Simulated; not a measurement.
# Spin waves in BaMn₂As₂

BaMn₂As₂ in the tetragonal space group I4/mmm, a = 4.264 Å and c = 13.381 Å. Magnons computed with PBEsol, from exchange couplings between the atomic moments.

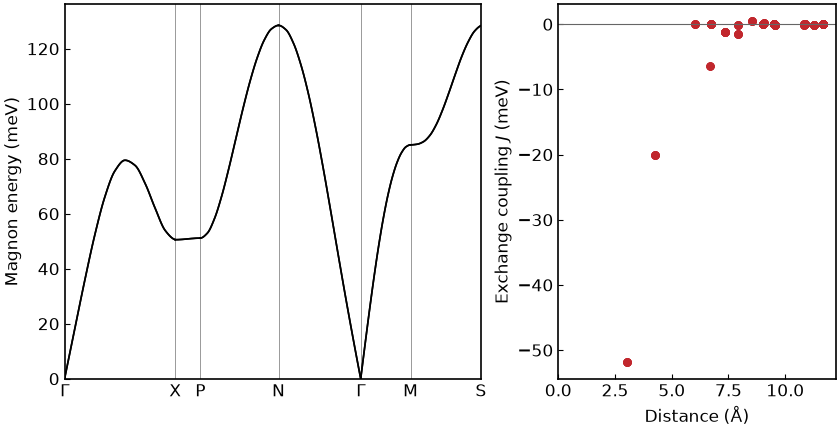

The order computed is antiferromagnetic, with moments of 3.68 μB on Mn. It is the lowest of the few orders that were tried for this material, which needn't be the order found in nature. Two branches, one for each magnetic atom of the cell and coinciding, reach up to 128.5 meV, at N and S. From Γ towards X the energy starts out roughly in proportion to the wavevector, as it should in an antiferromagnet. The right-hand panel shows the strongest couplings. The largest, −51.8 meV between Mn atoms 3.01 Å apart, favours antiparallel moments. Energies are minus the sum of J e·e′ over all pairs, each counted twice, with unit vectors e. The energy of a magnon is set by couplings divided by the moment that turns. Here that is 4.2 μB an atom, more than the 3.7 μB inside the region counted as the atom: part of the spin density lies outside it. Spin–orbit coupling, which would open a small gap at Γ, is left out.

Run time: 79 min on 8 threads of Arm Neoverse N1, shared host (SCF, exchange couplings and bands, from a saved state, PBEsol, spin-polarised, BaMn2As2, 5 atoms, k-mesh 12×12×12, cutoff 420 eV). The earlier runs whose files it reads are not counted.
